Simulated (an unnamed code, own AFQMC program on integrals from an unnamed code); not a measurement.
**N₂H (doublet): quantum Monte Carlo beside coupled cluster at distance N1–N2 = 4.000 Å, cc-pVDZ**

Aim: compute N₂H (doublet) with auxiliary-field quantum Monte Carlo on the same integrals as coupled cluster, and set the energies side by side.

Computed with the unnamed code, Gaussian basis, and an in-house AFQMC program on its integrals; all values are calculated. Level: cc-pVDZ, frozen cores.

To be run: PBE (unrestricted); r2SCAN (unrestricted); PBE0 (unrestricted); B3LYP (unrestricted); wB97M-V (unrestricted); B2PLYP (unrestricted); CCSD(T) on UHF; CCSDT(Q) on UHF; Phaseless AFQMC, CISD trial on UHF; Phaseless AFQMC, single-determinant trial on UHF.

4 further runs of the same task are left out: 1 for a known fault of the program, 3 that didn't finish.

## (1) The geometry

The geometry derives from a PBE0/def2-TZVP stationary point (not a proven minimum). One bond is set to the value named and the two fragments are kept rigid.

3 atoms, charge 0, spin multiplicity 2.

Atoms are counted from 1 here; the program's logs count them from 0.

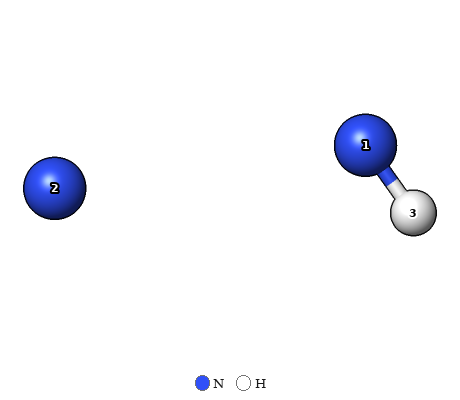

The geometry (nitrogen blue, hydrogen white); atoms are numbered from 1 in the order of the file.

Coordinates:

```xyz
3
charge 0, multiplicity 2
N     0.0000   -0.5161    1.0963
N     0.0000    0.1970   -2.8396
H     0.0000    0.3191    1.7433
```

## (2) PBE (unrestricted)

Input file in.yaml:

```yaml
crystal:
  periodic: [false, false, false]
  atoms:
    - {symbol: N, position_ang: [0.000000, -0.516108, 1.096292]}
    - {symbol: N, position_ang: [0.000000, 0.197008, -2.839628]}
    - {symbol: H, position_ang: [0.000000, 0.319099, 1.743337]}
basis:
  gaussian: {orbitals: cc-pVDZ}
magnetization: {spin_polarized: true, initial_magnetization: 1}
hamiltonian: {xc: {name: PBE}}
output: {orbitals: {seedname: orbitals}}
```

On the command line:

```console
$ dft run in.yaml --threads 1 --pin off --events-out ev --progress --plain --max-ram 1382MiB
```

Output:

```text
Functional definition: PBE
  name "PBE"
  cite "Perdew, Burke & Ernzerhof, Phys. Rev. Lett. 77, 3865 (1996) doi:10.1103/PhysRevLett.77.3865"
  parent pbe
  parameter kappa = 0.804
  parameter beta = 0.06672455060314922
  exchange = pbe_x(kappa = kappa, mu = beta*pi^2/3)
  correlation = pbe_c(beta = beta)
318 factors; integrals over basis functions are off by at most 4.5e-4 eV
mean field evaluation 1: about -2920.5865 eV, gradient 6.8e1 eV
mean field evaluation 2: about -2399.4432 eV, gradient 1.3e2 eV
mean field evaluation 4: about -2924.5659 eV, gradient 6.1e1 eV
mean field evaluation 8: about -2926.3175 eV, gradient 5.6e1 eV
mean field evaluation 16: about -2982.4607 eV, gradient 3.4e-1 eV
mean field evaluation 32: about -2982.4624 eV, gradient 1.9e-4 eV
mean field evaluation 64: about -2982.4624 eV, gradient 2.3e-6 eV
mean field evaluation 96: about -2983.0676 eV, gradient 1.9e-3 eV
mean field evaluation 128: about -2981.1827 eV, gradient 1.1e-3 eV
mean field -2984.20456541 eV, -109.6674950124 hartree, gradient 1.3e-6 eV, S^2 2.753902; 4 other end points of the search recorded, 0 dependent functions left out
reference -2984.20458375 eV, -109.6674956864 hartree; 8, 7 occupied and 25, 26 virtual orbitals, 318 factors
Total energy: -2984.20458375 eV, -109.6674956864 hartree
```

Run time: 7 s. Hardware: 1 thread of AMD EPYC 7R43 (Zen 3), shared host.

From the report: ⟨S²⟩ of the determinant 2.754 (pure doublet: 0.75). The determinant is far from a pure spin state, so its energy mixes those of several spin states (harmless only where they are near-degenerate, as at dissociation).

## (3) r2SCAN (unrestricted)

in.yaml, as its differences from that of step 2:

```diff
@@ -9,3 +9,2 @@
 magnetization: {spin_polarized: true, initial_magnetization: 1}
-hamiltonian: {xc: {name: PBE}}
-output: {orbitals: {seedname: orbitals}}
+hamiltonian: {xc: {name: r2SCAN}}
```

The command is unchanged.

Output, cut to the lines that bear on the results:

```text
Functional definition: r2SCAN
  name "r2SCAN"
  cite "Furness, Kaplan, Ning, Perdew & Sun, J. Phys. Chem. Lett. 11, 8208 (2020) doi:10.1021/acs.jpclett.0c02405"
  cite "Furness, Kaplan, Ning, Perdew & Sun, J. Phys. Chem. Lett. 11, 9248 (2020) doi:10.1021/acs.jpclett.0c03077"
  parent r2scan
[...]
318 factors; integrals over basis functions are off by at most 4.5e-4 eV
[...]
mean field -2986.79846831 eV, -109.7628191857 hartree, gradient 3.2e-6 eV, S^2 2.759859; 4 other end points of the search recorded, 0 dependent functions left out
reference -2986.79847396 eV, -109.7628193931 hartree; 8, 7 occupied and 25, 26 virtual orbitals, 318 factors
Total energy: -2986.79847396 eV, -109.7628193931 hartree
```

Wall time 17 s (1 thread of AMD EPYC 7R43 (Zen 3), shared host).

From the report: ⟨S²⟩ of the determinant 2.760 (pure doublet: 0.75). The determinant is far from a pure spin state, so its energy mixes those of several spin states (harmless only where they are near-degenerate, as at dissociation).

## (4) PBE0 (unrestricted)

in.yaml, as its differences from that of step 3:

```diff
@@ -9,2 +9,3 @@
 magnetization: {spin_polarized: true, initial_magnetization: 1}
-hamiltonian: {xc: {name: r2SCAN}}
+hamiltonian: {xc: {name: PBE0}}
+output: {orbitals: {seedname: orbitals}}
```

The command is unchanged.

Output, cut to the lines that bear on the results:

```text
Functional definition: PBE0
  name "PBE0"
  cite "Adamo & Barone, J. Chem. Phys. 110, 6158 (1999) doi:10.1063/1.478522"
  cite "Perdew, Burke & Ernzerhof, Phys. Rev. Lett. 77, 3865 (1996) doi:10.1103/PhysRevLett.77.3865"
  parent pbe
[...]
318 factors; integrals over basis functions are off by at most 4.5e-4 eV
[...]
mean field -2984.85256121 eV, -109.6913084189 hartree, gradient 9.2e-6 eV, S^2 2.756506; 2 other end points of the search recorded, 0 dependent functions left out
reference -2984.85257465 eV, -109.6913089125 hartree; 8, 7 occupied and 25, 26 virtual orbitals, 318 factors
Total energy: -2984.85257465 eV, -109.6913089125 hartree
```

Wall time 3.9 s (1 thread of AMD EPYC 7R43 (Zen 3), shared host).

From the report: ⟨S²⟩ of the determinant 2.757 (pure doublet: 0.75). The determinant is far from a pure spin state, so its energy mixes those of several spin states (harmless only where they are near-degenerate, as at dissociation).

## (5) B3LYP (unrestricted)

in.yaml, as its differences from that of step 4:

```diff
@@ -9,3 +9,2 @@
 magnetization: {spin_polarized: true, initial_magnetization: 1}
-hamiltonian: {xc: {name: PBE0}}
-output: {orbitals: {seedname: orbitals}}
+hamiltonian: {xc: {name: B3LYP}}
```

The command is unchanged.

Output, cut to the lines that bear on the results:

```text
Functional definition: B3LYP
  name "B3LYP"
  cite "Stephens, Devlin, Chabalowski & Frisch, J. Phys. Chem. 98, 11623 (1994) doi:10.1021/j100096a001"
  cite "Becke, Phys. Rev. A 38, 3098 (1988) doi:10.1103/PhysRevA.38.3098"
  cite "Lee, Yang & Parr, Phys. Rev. B 37, 785 (1988) doi:10.1103/PhysRevB.37.785"
  cite "Vosko, Wilk & Nusair, Can. J. Phys. 58, 1200 (1980) doi:10.1139/p80-159"
[...]
318 factors; integrals over basis functions are off by at most 4.5e-4 eV
[...]
mean field -2988.15320101 eV, -109.8126046940 hartree, gradient 5.6e-5 eV, S^2 2.755966; 2 other end points of the search recorded, 0 dependent functions left out
reference -2988.15334898 eV, -109.8126101319 hartree; 8, 7 occupied and 25, 26 virtual orbitals, 318 factors
Total energy: -2988.15334898 eV, -109.8126101319 hartree
```

It took 1.5 s on 1 thread of AMD EPYC 7R43 (Zen 3), shared host.

From the report: ⟨S²⟩ of the determinant 2.756 (pure doublet: 0.75). The determinant is far from a pure spin state, so its energy mixes those of several spin states (harmless only where they are near-degenerate, as at dissociation).

## (6) wB97M-V (unrestricted)

in.yaml, as its differences from that of step 5:

```diff
@@ -9,2 +9,3 @@
 magnetization: {spin_polarized: true, initial_magnetization: 1}
-hamiltonian: {xc: {name: B3LYP}}
+hamiltonian: {xc: {name: wB97M-V}}
+output: {orbitals: {seedname: orbitals}}
```

Same command.

Output, cut to the lines that bear on the results:

```text
Functional definition: wB97M-V
  name "wB97M-V"
  cite "Mardirossian & Head-Gordon, J. Chem. Phys. 144, 214110 (2016) doi:10.1063/1.4952647"
  cite "Becke, J. Chem. Phys. 107, 8554 (1997) doi:10.1063/1.475007"
  cite "Vydrov & Van Voorhis, J. Chem. Phys. 133, 244103 (2010) doi:10.1063/1.3521275"
  # Of w^i u^j: cxij and so on, Table III.
[...]
  gx(w, u) = 1 - cx + cx01*u + cx10*w
  gss(w, u) = css00 + css04*u^4 + css10*w + css20*w^2 + css43*w^4*u^3
  gos(w, u) = cos00 + cos10*w + (cos20 + cos21*u)*w^2 + (cos60 + cos61*u)*w^6
[...]
      + integral(e_c_pw_mod_opposite_spin*gos(b97_w_opposite, b97_u_opposite)) + vv10(b, c)
318 factors; integrals over basis functions are off by at most 4.5e-4 eV
80 factors; integrals over basis functions are off by at most 1.8e-5 eV
[...]
mean field -2987.18943520 eV, -109.7771869539 hartree, gradient 8.5e-7 eV, S^2 2.756764; 2 other end points of the search recorded, 0 dependent functions left out
reference -2987.18945700 eV, -109.7771877549 hartree; 8, 7 occupied and 25, 26 virtual orbitals, 318 factors
Total energy: -2987.18945700 eV, -109.7771877549 hartree
```

Run time: 13 s. Hardware: 1 thread of AMD EPYC 7R43 (Zen 3), shared host.

From the report: ⟨S²⟩ of the determinant 2.757 (pure doublet: 0.75). The determinant is far from a pure spin state, so its energy mixes those of several spin states (harmless only where they are near-degenerate, as at dissociation).

## (7) B2PLYP (unrestricted)

in.yaml, as its differences from that of step 6:

```diff
@@ -9,3 +9,3 @@
 magnetization: {spin_polarized: true, initial_magnetization: 1}
-hamiltonian: {xc: {name: wB97M-V}}
-output: {orbitals: {seedname: orbitals}}
+hamiltonian: {xc: {name: B2PLYP}}
+correlation: {electrons: outside_noble_gas}
```

Same command.

Output, cut to the lines that bear on the results:

```text
Functional definition: B2PLYP
  name "B2PLYP"
  cite "Grimme, J. Chem. Phys. 124, 034108 (2006) doi:10.1063/1.2148954"
  cite "Becke, Phys. Rev. A 38, 3098 (1988) doi:10.1103/PhysRevA.38.3098"
  cite "Lee, Yang & Parr, Phys. Rev. B 37, 785 (1988) doi:10.1103/PhysRevB.37.785"
[...]
318 factors; integrals over basis functions are off by at most 4.5e-4 eV
[...]
mean field -2984.11979740 eV, -109.6643798455 hartree, gradient 2.0e-6 eV, S^2 2.759799; 2 other end points of the search recorded, 0 dependent functions left out
2 core orbitals not correlated: weight in the atoms' cores, before any rotation towards them, 1.000 or more for the frozen orbitals, at most 0.000 for the correlated occupied ones
reference -2984.11989099 eV, -109.6643832849 hartree; 6, 5 occupied and 25, 26 virtual orbitals, 318 factors
second order -5.69627025 eV of doubles, -0.00000000 eV of singles
Total energy: -2985.65788396 eV, -109.7209034840 hartree
```

Wall time 6 s (1 thread of AMD EPYC 7R43 (Zen 3), shared host).

From the report: ⟨S²⟩ of the determinant 2.760 (pure doublet: 0.75). The determinant is far from a pure spin state, so its energy mixes those of several spin states (harmless only where they are near-degenerate, as at dissociation).

(Continued in part 2 of 2.)
